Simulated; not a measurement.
**Zr₃O: geometry relaxation (part 1 of 2)**

System: Zr₃O (R32, 16 atoms in the cell).
Method: DFT PBEsol, scalar-relativistic, plane waves, PAW, no spin polarisation.

The structure derives from a Materials Project entry. It belongs to a series of runs on one base structure; here: volume × 0.88, shape and atoms relaxed.

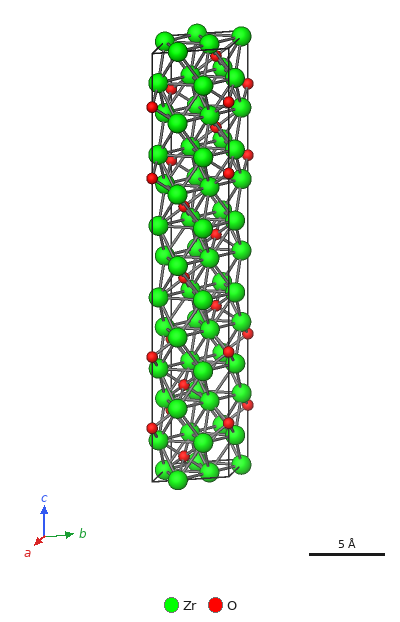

Figure 1. The input geometry (ball-and-stick view of the cell 3 times as large as that of the calculation, set on its symmetry axes, seen slightly off an axis). An atom can appear more than once, as a periodic image.

## Input file
```yaml
crystal:
  lattice:
    - [2.6769487023, 1.5455370539, 9.8794222786]
    - [-2.6769487023, 1.5455370539, 9.8794222786]
    - [0.0, -3.0910741078, 9.8794222786]
  atoms:
    - { symbol: Zr, position: [0.5, 0.8357600781, 0.1642399219] }
    - { symbol: Zr, position: [0.1642399219, 0.5, 0.8357600781] }
    - { symbol: Zr, position: [0.415323004, 0.0808037311, 0.7529611292] }
    - { symbol: Zr, position: [0.0, 0.3364065877, 0.6635934123] }
    - { symbol: Zr, position: [0.3364065877, 0.6635934123, 0.0] }
    - { symbol: Zr, position: [0.2470388708, 0.9191962689, 0.584676996] }
    - { symbol: Zr, position: [0.6635934123, 0.0, 0.3364065877] }
    - { symbol: Zr, position: [0.9191962689, 0.584676996, 0.2470388708] }
    - { symbol: Zr, position: [0.7529611292, 0.415323004, 0.0808037311] }
    - { symbol: Zr, position: [0.8357600781, 0.1642399219, 0.5] }
    - { symbol: Zr, position: [0.584676996, 0.2470388708, 0.9191962689] }
    - { symbol: Zr, position: [0.0808037311, 0.7529611292, 0.415323004] }
    - { symbol: O, position: [0.2915820138, 0.2915820138, 0.2915820138] }
    - { symbol: O, position: [0.1251478158, 0.1251478158, 0.1251478158] }
    - { symbol: O, position: [0.7084179862, 0.7084179862, 0.7084179862] }
    - { symbol: O, position: [0.8748521842, 0.8748521842, 0.8748521842] }
basis:
  ecutwfc: 420
kpoints:
  mp_grid: { grid: [6, 6, 6] }
hamiltonian:
  xc: pbesol
scf:
  occupations: { method: gaussian, width: 0.1 }
output:
  forces: true
  stress: true
  eigenvalues: true
relax:
  adjacent_minimum: "off"
  f_tol: 0.01
  max_steps: 30
  cell: { stress_tol: 0.1, fix: [volume] }
```

Run as:
```bash
dft run input.yaml --threads 4 --pin off --max-ram 10240MiB --backend cpu --events-out ev --progress --plain --runs-dir out
```

## What the program printed
```
basis.fft_grid_basis auto: the FFT boxes are laid along the combinations [[1, 0, -1], [0, 1, -1], [0, 0, 1]] of the cell's own vectors, 5.354, 5.354 and 10.352 Å long. The dense box has 36×36×72 points. Along the cell's own vectors, as sized, it would have 72×72×72, 4.00 times as many. Of the 6 symmetry operations that the crystal satisfies within crystal.symmetry.tolerance (time reversal apart; of a slab, those that keep its plane) the dense box along the cell's own vectors carries 6, and the one as laid loses 4 of those. basis.fft_grid_basis: typed keeps the cell's own vectors: state it where this run's energies or levels are differenced outside the engine with another run's, or held beside a run that keeps those vectors.
Engine: dft, x86_64-unknown-linux-gnu
Pseudopotentials: kind: paw
Pseudopotential: Zr, paw, valence charge 12, recommended cutoff 420 eV (normal), Zr.paw
Pseudopotential: O, paw, valence charge 6, recommended cutoff 420 eV (normal), O.paw
Functional definition: PBEsol
  exchange = pbesol_x
  correlation = pbesol_c
Crystal: 16 atoms, lattice volume = 245.246 Å³
Basis set: ecut = 420 eV, 4761 PW (Γ), FFT grids on a1−a3, a2−a3, a3, exchange–correlation on 72×72×144 points (8 copies of the dense FFT grid, shifted against one another)
Bands: 101, of which v1, the nominal top of the filled ones, is band 84 counted from 1 (83 counted from 0)
Symmetry: 6 space group operations
Space group: R32 (ITA 155), of the structure as read, at distance tolerance 6.3e-5 Å
k-points: 32 of 216 (time reversal used)
Non-local potential: Zr, projectors of the file, l = 0: 3, l = 1: 2, l = 2: 2, l = 3: 2
Non-local potential: O, projectors of the file, l = 0: 2, l = 1: 2, l = 2: 1
PAW form: soft (Blöchl's): semilocal exchange-correlation on the pseudo side does not see the compensation charge
PAW frozen core: Zr, regenerated for the run's functional, and the local potential with it (the file was generated under x = pbe(κ = 0.804, μ = 0.2195149727645171), c = pbe(β = 0.06672455060314922))
PAW frozen core: O, regenerated for the run's functional, and the local potential with it (the file was generated under x = pbe(κ = 0.804, μ = 0.2195149727645171), c = pbe(β = 0.06672455060314922))
PAW one-centre angular grid: Zr, 590 points (default); XC on 64 Gauss nodes
PAW one-centre angular grid: O, 110 points (default); XC on 64 Gauss nodes
Initial density: superposition of atomic densities (neutral atoms: chi_scale 0, normalization atom), corrected by the library's trained network
Initial wavefunctions: pseudopotential atomic-orbital guess
Functional: x = pbesol(κ = 0.804, μ = 0.12345679012345678), c = pbesol(β = 0.046)
SCF iter   1: F=—  HF=-51798.248387 eV  |F-HF|=—  |Δ(HF+E_count)|=         —  Δρ=8.21e-3  dr2=1.47e-1  ethr=1.77e-3  ⟨swp⟩=5.5  Hψ=12510  notcnv=0
preconditioner: auto → Kerker (q_TF=auto, 2.562 Å⁻¹)  [metal: Δε(μ)=0.009 eV  Ē_g=17.667 eV  σ=0.100 eV  W_gap=0.05  n_scr=68 (ndim 8)  ℏωp=28.5 eV  f_vac=0.000  D(μ)=7.15/eV (n_scr^D=42)]
SCF iter   2: F=—  HF=-51798.224987 eV  |F-HF|=—  |Δ(HF+E_count)|=   2.34e-2  Δρ=3.88e-3  dr2=4.57e-2  ethr=8.73e-5  ⟨swp⟩=2.0  Hψ=4150  notcnv=0
SCF iter   3: F=—  HF=-51798.215337 eV  |F-HF|=—  |Δ(HF+E_count)|=   9.65e-3  Δρ=1.71e-3  dr2=8.41e-3  ethr=2.72e-5  ⟨swp⟩=2.0  Hψ=3792  notcnv=0
SCF iter   4: F=—  HF=-51798.213206 eV  |F-HF|=—  |Δ(HF+E_count)|=   2.13e-3  Δρ=3.24e-4  dr2=3.91e-4  ethr=5.00e-6  ⟨swp⟩=2.0  Hψ=4129  notcnv=0
SCF iter   5: F=—  HF=-51798.213113 eV  |F-HF|=—  |Δ(HF+E_count)|=   9.29e-5  Δρ=7.95e-5  dr2=2.14e-5  ethr=2.33e-7  ⟨swp⟩=2.0  Hψ=4003  notcnv=0
SCF iter   6: F=—  HF=-51798.213509 eV  |F-HF|=—  |Δ(HF+E_count)|=   3.96e-4  Δρ=1.78e-5  dr2=1.27e-6  ethr=1.27e-8  ⟨swp⟩=2.3  Hψ=4693  notcnv=0
SCF iter   7: F=—  HF=-51798.213509 eV  |F-HF|=—  |Δ(HF+E_count)|=   2.92e-7  Δρ=5.25e-6  dr2=1.25e-7  ethr=7.54e-10  ⟨swp⟩=2.0  Hψ=4959  notcnv=0
SCF iter   8: F=-51798.213509 eV  HF=-51798.213509 eV  |F-HF|=8.79e-9  |Δ(HF+E_count)|=   2.17e-8  Δρ=1.92e-6  dr2=1.18e-8  ethr=5.95e-11  ⟨swp⟩=8.7  Hψ=10897  notcnv=0
SCF 1 converged in 8 iterations: F = -51798.213509 eV  dr2 = 1.18e-8
  greatest PAW one-centre occupation: 0.997 electrons in one spin orbital (limit 2), on the Zr atom at site 4 (counted from 0), in its partial waves of l = 0
relax step   1: F+E_penalty+E_count = -51798.21350909 eV  Δ(F+E_penalty+E_count) = +0.000e0 eV  max|allowed force component| = 1.664e-1 eV/Å  Δτ_max = 0.0000 Å  P = +23.672 GPa  Ω = 245.246 Å³  fix = [volume]  reactions: volume +23.672 GPa  (8 SCF iters, dr2 threshold 1.00e-7 eV, accepted)
Basis set: ecut = 420 eV, 4773 PW (Γ), FFT grids on a1−a3, a2−a3, a3, exchange–correlation on 72×72×144 points (8 copies of the dense FFT grid, shifted against one another)
Initial density: handed on by an earlier stage of this run
Initial wavefunctions: those handed on with the density
iter 1 solved again at ethr=3.78e-5 eV; its pass at ethr=3.10e-3 eV (dr2=6.34e-2 eV) is discarded
SCF iter   1: F=—  HF=-51798.208315 eV  |F-HF|=—  |Δ(HF+E_count)|=         —  Δρ=3.28e-3  dr2=5.87e-2  ethr=3.78e-5  ⟨swp⟩=1.6  Hψ=11825  notcnv=0
preconditioner: auto → Kerker (q_TF=auto, 2.562 Å⁻¹)  [metal: Δε(μ)=0.008 eV  Ē_g=17.631 eV  σ=0.100 eV  W_gap=0.04  n_scr=68 (ndim 8)  ℏωp=28.5 eV  f_vac=0.000  D(μ)=7.40/eV (n_scr^D=42)]
SCF iter   2: F=—  HF=-51798.198702 eV  |F-HF|=—  |Δ(HF+E_count)|=   9.61e-3  Δρ=1.69e-3  dr2=2.09e-2  ethr=3.50e-5  ⟨swp⟩=2.0  Hψ=3635  notcnv=0
SCF iter   3: F=—  HF=-51798.193476 eV  |F-HF|=—  |Δ(HF+E_count)|=   5.23e-3  Δρ=9.59e-4  dr2=3.77e-3  ethr=1.24e-5  ⟨swp⟩=2.0  Hψ=3897  notcnv=0
SCF iter   4: F=—  HF=-51798.192531 eV  |F-HF|=—  |Δ(HF+E_count)|=   9.45e-4  Δρ=2.01e-4  dr2=6.25e-5  ethr=2.24e-6  ⟨swp⟩=2.0  Hψ=4381  notcnv=0
SCF iter   5: F=—  HF=-51798.192910 eV  |F-HF|=—  |Δ(HF+E_count)|=   3.79e-4  Δρ=3.46e-5  dr2=4.40e-6  ethr=3.72e-8  ⟨swp⟩=2.0  Hψ=4258  notcnv=0
SCF iter   6: F=-51798.192909 eV  HF=-51798.192910 eV  |F-HF|=1.50e-7  |Δ(HF+E_count)|=   8.03e-7  Δρ=8.56e-6  dr2=2.43e-7  ethr=9.52e-10  ⟨swp⟩=6.3  Hψ=11730  notcnv=0
SCF 2 converged in 6 iterations: F = -51798.192909 eV  dr2 = 2.43e-7
  greatest PAW one-centre occupation: 0.997 electrons in one spin orbital (limit 2), on the Zr atom at site 6 (counted from 0), in its partial waves of l = 0
relax step   2: F+E_penalty+E_count = -51798.19290938 eV  Δ(F+E_penalty+E_count) = +2.060e-2 eV  max|allowed force component| = 3.588e-1 eV/Å  Δτ_max = 0.0247 Å  P = +22.795 GPa  Ω = 245.246 Å³  energy of the carried Pulay correction = -5.273e-17 eV  fix = [volume]  (6 SCF iters, dr2 threshold 1.60e-6 eV, rejected (line search))
iter 1 solved again at ethr=1.70e-5 eV; its pass at ethr=3.10e-3 eV (dr2=2.85e-2 eV) is discarded
SCF iter   1: F=—  HF=-51798.228333 eV  |F-HF|=—  |Δ(HF+E_count)|=         —  Δρ=2.16e-3  dr2=2.60e-2  ethr=1.70e-5  ⟨swp⟩=2.0  Hψ=11708  notcnv=0
preconditioner: auto → Kerker (q_TF=auto, 2.562 Å⁻¹)  [metal: Δε(μ)=0.008 eV  Ē_g=17.682 eV  σ=0.100 eV  W_gap=0.04  n_scr=68 (ndim 8)  ℏωp=28.5 eV  f_vac=0.000  D(μ)=7.35/eV (n_scr^D=42)]
SCF iter   2: F=—  HF=-51798.224082 eV  |F-HF|=—  |Δ(HF+E_count)|=   4.25e-3  Δρ=1.13e-3  dr2=9.57e-3  ethr=1.55e-5  ⟨swp⟩=2.0  Hψ=3587  notcnv=0
SCF iter   3: F=—  HF=-51798.221672 eV  |F-HF|=—  |Δ(HF+E_count)|=   2.41e-3  Δρ=6.77e-4  dr2=1.72e-3  ethr=5.70e-6  ⟨swp⟩=2.0  Hψ=3928  notcnv=0
SCF iter   4: F=—  HF=-51798.221246 eV  |F-HF|=—  |Δ(HF+E_count)|=   4.26e-4  Δρ=1.32e-4  dr2=2.61e-5  ethr=1.02e-6  ⟨swp⟩=2.0  Hψ=4382  notcnv=0
SCF iter   5: F=—  HF=-51798.221153 eV  |F-HF|=—  |Δ(HF+E_count)|=   9.27e-5  Δρ=1.98e-5  dr2=1.23e-6  ethr=1.55e-8  ⟨swp⟩=2.0  Hψ=4152  notcnv=0
SCF iter   6: F=—  HF=-51798.221631 eV  |F-HF|=—  |Δ(HF+E_count)|=   4.78e-4  Δρ=5.63e-6  dr2=8.81e-8  ethr=7.34e-10  ⟨swp⟩=2.0  Hψ=4394  notcnv=0
SCF iter   7: F=—  HF=-51798.221631 eV  |F-HF|=—  |Δ(HF+E_count)|=   1.26e-8  Δρ=3.18e-6  dr2=2.24e-8  ethr=5.24e-11  ⟨swp⟩=2.0  Hψ=4389  notcnv=0
SCF iter   8: F=—  HF=-51798.221631 eV  |F-HF|=—  |Δ(HF+E_count)|=   4.42e-9  Δρ=9.26e-7  dr2=1.48e-9  ethr=1.33e-11  ⟨swp⟩=2.0  Hψ=4345  notcnv=0
SCF iter   9: F=-51798.221631 eV  HF=-51798.221631 eV  |F-HF|=1.46e-11  |Δ(HF+E_count)|=  2.91e-10  Δρ=1.87e-7  dr2=6.14e-11  ethr=1.00e-12  ⟨swp⟩=4.4  Hψ=9433  notcnv=0
SCF 3 converged in 9 iterations: F = -51798.221631 eV  dr2 = 6.14e-11
relax step   3: F+E_penalty+E_count = -51798.22163073 eV  Δ(F+E_penalty+E_count) = -8.122e-3 eV  max|allowed force component| = 1.254e-2 eV/Å  Δτ_max = 0.0105 Å  P = +23.349 GPa  Ω = 245.246 Å³  energy of the carried Pulay correction = +1.055e-16 eV  fix = [volume]  reactions: volume +23.349 GPa  (9 SCF iters, accepted)
iter 1 solved again at ethr=1.20e-6 eV; its pass at ethr=3.10e-3 eV (dr2=2.02e-3 eV) is discarded
SCF iter   1: F=—  HF=-51798.221370 eV  |F-HF|=—  |Δ(HF+E_count)|=         —  Δρ=3.03e-4  dr2=1.97e-3  ethr=1.20e-6  ⟨swp⟩=1.0  Hψ=11015  notcnv=0
preconditioner: auto → Kerker (q_TF=auto, 2.562 Å⁻¹)  [metal: Δε(μ)=0.006 eV  Ē_g=17.671 eV  σ=0.100 eV  W_gap=0.03  n_scr=68 (ndim 8)  ℏωp=28.5 eV  f_vac=0.000  D(μ)=7.41/eV (n_scr^D=42)]
SCF iter   2: F=—  HF=-51798.221247 eV  |F-HF|=—  |Δ(HF+E_count)|=   1.24e-4  Δρ=1.53e-4  dr2=3.59e-4  ethr=1.17e-6  ⟨swp⟩=1.0  Hψ=3232  notcnv=0
SCF iter   3: F=—  HF=-51798.221198 eV  |F-HF|=—  |Δ(HF+E_count)|=   4.82e-5  Δρ=4.62e-5  dr2=1.95e-5  ethr=2.14e-7  ⟨swp⟩=1.1  Hψ=3244  notcnv=0
SCF iter   4: F=—  HF=-51798.221115 eV  |F-HF|=—  |Δ(HF+E_count)|=   8.29e-5  Δρ=2.85e-5  dr2=1.65e-6  ethr=1.16e-8  ⟨swp⟩=2.0  Hψ=4257  notcnv=0
SCF iter   5: F=—  HF=-51798.221599 eV  |F-HF|=—  |Δ(HF+E_count)|=   4.84e-4  Δρ=6.73e-6  dr2=9.85e-8  ethr=9.80e-10  ⟨swp⟩=2.0  Hψ=4248  notcnv=0
SCF iter   6: F=-51798.221599 eV  HF=-51798.221599 eV  |F-HF|=2.91e-9  |Δ(HF+E_count)|=   2.04e-8  Δρ=1.20e-6  dr2=4.66e-9  ethr=5.85e-12  ⟨swp⟩=4.1  Hψ=9767  notcnv=0
SCF 4 converged in 6 iterations: F = -51798.221599 eV  dr2 = 4.66e-9
relax step   4: F+E_penalty+E_count = -51798.22159947 eV  Δ(F+E_penalty+E_count) = +3.126e-5 eV  max|allowed force component| = 1.917e-2 eV/Å  Δτ_max = 0.0019 Å  P = +23.346 GPa  Ω = 245.246 Å³  energy of the carried Pulay correction = +7.382e-16 eV  fix = [volume]  (6 SCF iters, dr2 threshold 9.83e-9 eV, rejected (line search))
iter 1 solved again at ethr=1.46e-6 eV; its pass at ethr=3.10e-3 eV (dr2=2.46e-3 eV) is discarded
SCF iter   1: F=—  HF=-51798.221435 eV  |F-HF|=—  |Δ(HF+E_count)|=         —  Δρ=2.69e-4  dr2=2.42e-3  ethr=1.46e-6  ⟨swp⟩=1.0  Hψ=11013  notcnv=0
preconditioner: auto → Kerker (q_TF=auto, 2.562 Å⁻¹)  [metal: Δε(μ)=0.005 eV  Ē_g=17.671 eV  σ=0.100 eV  W_gap=0.03  n_scr=68 (ndim 8)  ℏωp=28.5 eV  f_vac=0.000  D(μ)=7.42/eV (n_scr^D=42)]
SCF iter   2: F=—  HF=-51798.221326 eV  |F-HF|=—  |Δ(HF+E_count)|=   1.08e-4  Δρ=1.20e-4  dr2=3.85e-4  ethr=1.44e-6  ⟨swp⟩=1.0  Hψ=3232  notcnv=0
SCF iter   3: F=—  HF=-51798.221295 eV  |F-HF|=—  |Δ(HF+E_count)|=   3.10e-5  Δρ=4.35e-5  dr2=1.86e-5  ethr=2.29e-7  ⟨swp⟩=1.0  Hψ=3232  notcnv=0
SCF iter   4: F=—  HF=-51798.221208 eV  |F-HF|=—  |Δ(HF+E_count)|=   8.76e-5  Δρ=2.82e-5  dr2=1.78e-6  ethr=1.11e-8  ⟨swp⟩=2.0  Hψ=4254  notcnv=0
SCF iter   5: F=—  HF=-51798.221684 eV  |F-HF|=—  |Δ(HF+E_count)|=   4.76e-4  Δρ=5.61e-6  dr2=7.65e-8  ethr=1.06e-9  ⟨swp⟩=2.0  Hψ=4118  notcnv=0
SCF iter   6: F=—  HF=-51798.221684 eV  |F-HF|=—  |Δ(HF+E_count)|=   1.46e-8  Δρ=1.17e-6  dr2=4.16e-9  ethr=4.55e-11  ⟨swp⟩=2.0  Hψ=3882  notcnv=0
SCF iter   7: F=-51798.221684 eV  HF=-51798.221684 eV  |F-HF|=1.96e-10  |Δ(HF+E_count)|=  6.55e-10  Δρ=3.09e-7  dr2=2.67e-10  ethr=1.00e-12  ⟨swp⟩=4.2  Hψ=9708  notcnv=0
SCF 5 converged in 7 iterations: F = -51798.221684 eV  dr2 = 2.67e-10
relax step   5: F+E_penalty+E_count = -51798.22168416 eV  Δ(F+E_penalty+E_count) = -5.344e-5 eV  max|allowed force component| = 5.094e-3 eV/Å  Δτ_max = 0.0009 Å  P = +23.348 GPa  Ω = 245.246 Å³  energy of the carried Pulay correction = +2.109e-16 eV  fix = [volume]  reactions: volume +23.348 GPa  (7 SCF iters, accepted)
Initial wavefunctions: pseudopotential atomic-orbital guess (no wavefunctions were taken with the density)
iter 1 solved again at ethr=1.91e-7 eV; its pass at ethr=3.10e-3 eV (dr2=3.21e-4 eV) is discarded
SCF iter   1: F=—  HF=-51798.221273 eV  |F-HF|=—  |Δ(HF+E_count)|=         —  Δρ=1.53e-6  dr2=1.07e-9  ethr=1.91e-7  ⟨swp⟩=3.0  Hψ=21743  notcnv=0
eigensolver tolerance schedule: the retry pair's looser diagonalisation over-reported the residual by 301123.40 of it (diagonalisation noise at an unbounded share of the residual, at the tolerance the schedule requests for it); recorded, not acted on — ethr = c·dr2/N_el stays at c = 1.0e-1
preconditioner: auto → Kerker (q_TF=auto, 2.562 Å⁻¹)  [metal: Δε(μ)=0.005 eV  Ē_g=17.671 eV  σ=0.100 eV  W_gap=0.03  n_scr=68 (ndim 8)  ℏωp=28.5 eV  f_vac=0.000  D(μ)=7.41/eV (n_scr^D=42)]
SCF iter   2: F=—  HF=-51798.221674 eV  |F-HF|=—  |Δ(HF+E_count)|=   4.00e-4  Δρ=8.23e-7  dr2=2.98e-10  ethr=1.00e-12  ⟨swp⟩=5.8  Hψ=16889  notcnv=0
SCF iter   3: F=-51798.221674 eV  HF=-51798.221674 eV  |F-HF|=5.82e-11  |Δ(HF+E_count)|=  2.76e-10  Δρ=3.50e-7  dr2=5.95e-11  ethr=1.00e-12  ⟨swp⟩=2.0  Hψ=8018  notcnv=0
SCF 6 converged in 3 iterations: F = -51798.221674 eV  dr2 = 5.95e-11
relax step   6: F+E_penalty+E_count = -51798.22167355 eV  Δ(F+E_penalty+E_count) = +1.061e-5 eV  max|allowed force component| = 5.089e-3 eV/Å  Δτ_max = 0.0000 Å  P = +23.348 GPa  Ω = 245.246 Å³  fix = [volume]  reactions: volume +23.348 GPa  stress off target by 1.27e-2 GPa on what of the cell is left free  SCF on the basis re-selected at this cell (its energy is not comparable with the rows above)  (3 SCF iters)
```

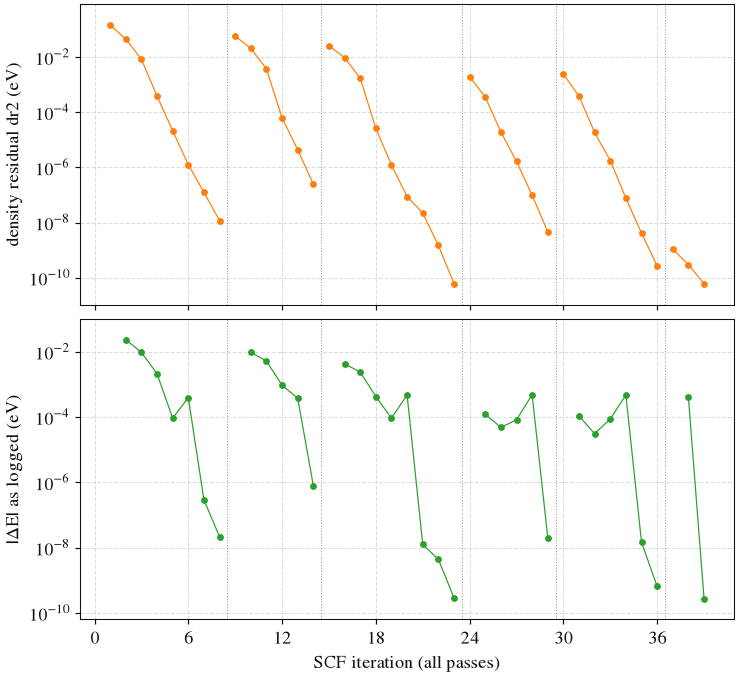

Figure 2. Convergence of the self-consistent field: density residual dr2 and size of the energy change against the SCF iteration. The dotted lines part the SCF passes of the relaxation: geometry steps, rejected trials and re-solves on a re-selected basis. The 6 passes take 3 to 9 iterations each, 39 in all.

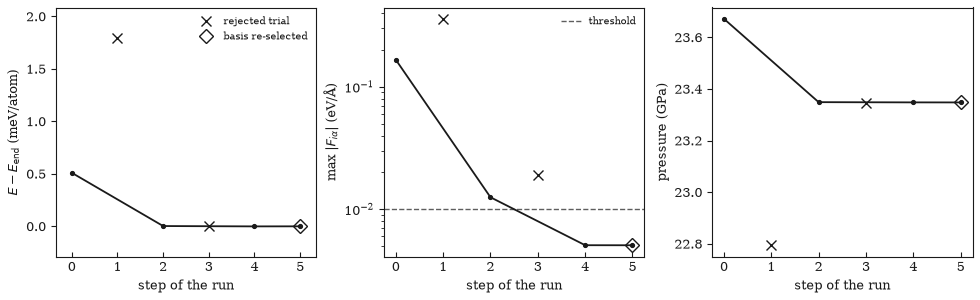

Figure 3. Progress of the relaxation, step by step (the first geometry is step 0 here and step 1 in the log). The energy falls by 0.5 meV per atom in 4 geometry steps. The largest force component goes from 0.17 to 0.0051 eV/Å. Pressure: 23.67 GPa at the start and 23.35 GPa at the end. The line search rejected the trial steps at points 1, 3 (counted from 0) and went back. The largest moves relative to the cell, 0.010 Å, are those of Zr4, Zr5 and Zr7. O stays in place. Among the contacts that change: Zr3–Zr12 3.117 → 3.102 Å, Zr1–Zr10 3.114 → 3.100 Å, Zr10–Zr12 3.038 → 3.048 Å, Zr4–Zr5 3.077 → 3.085 Å. The space group stays R32 (No. 155). A last SCF at the same geometry on a re-selected plane-wave basis shifts the energy by +0.0 meV per atom. (Atoms are counted from 1 in the order of the input.)

```
basis re-selected at this cell: Δ(F+E_penalty+E_count) = +1.061e-5 eV, ΔP = -0.000 GPa vs the last step (what re-selecting the basis moved, of the pressure what is left beyond the Pulay correction that the steps carried, after the strain that the cell walked since its last selection, with what the two solves' SCF thresholds leave and, on support functions, any second-order correction that the steps lacked; it is no measure of the basis error at this ecutwfc). This SCF's stress stands 1.27e-2 GPa from its target on what of the cell is left free (relax.cell.stress_tol is 1.00e-1 GPa) and its largest allowed force component is 5.09e-3 eV/Å (relax.f_tol is 1.00e-2 eV/Å): within both
SCF converged after 3 iterations
Free energy (F): -51798.221674 eV
Harris-Foulkes:  -51798.221674 eV  (|F-HF|=5.82e-11)
Internal energy: -51798.184603 eV  (E = F + TS)
E sigma→0 (E₀):  -51798.203138 eV
Entropy (-TS):   -0.037070 eV (-2.317 meV/atom)
Fermi energy:    17.478880 eV
--- Per-component energies (eV) ---
  E_band       = -537.631579
  E_kinetic    = 4786.301659
  E_local      = -7677.473242  (includes V_loc(G=0)·N_el)
  E_nonlocal   = 1175.828621
  E_hartree    = 2503.397773
  E_xc         = -2248.967349
  E_vxc        = -2701.093687  (∫ρ·V_xc dr)
  E_paw        = -35416.003092  (= ΣΔE_a)
  E_vpaw       = -1128.000695  (= ΣTr[D̂ρ^β])
  E_aug_tail   = 0.010266  (compensation charges beyond the density's cutoff)
  E_ewald      = -14923.409036
  E_core_change = 2.129797  (= ΣΔE_core)
  E_smearing   = -0.037070  (= −TS)
  E_closure    = 0.000000  (closes the sum)
  Σ components = -51798.221674   (vs F -51798.221674, Δ=0.00e0)
```

Time and hardware: the PBEsol fixed-volume relaxation behind this (16 atoms in its input) took 2.2 min (wall time) on 4 threads of Intel Xeon Platinum 8488C (Sapphire Rapids), with a peak memory of 1.3 GiB. The host was shared, and the program was a development build.
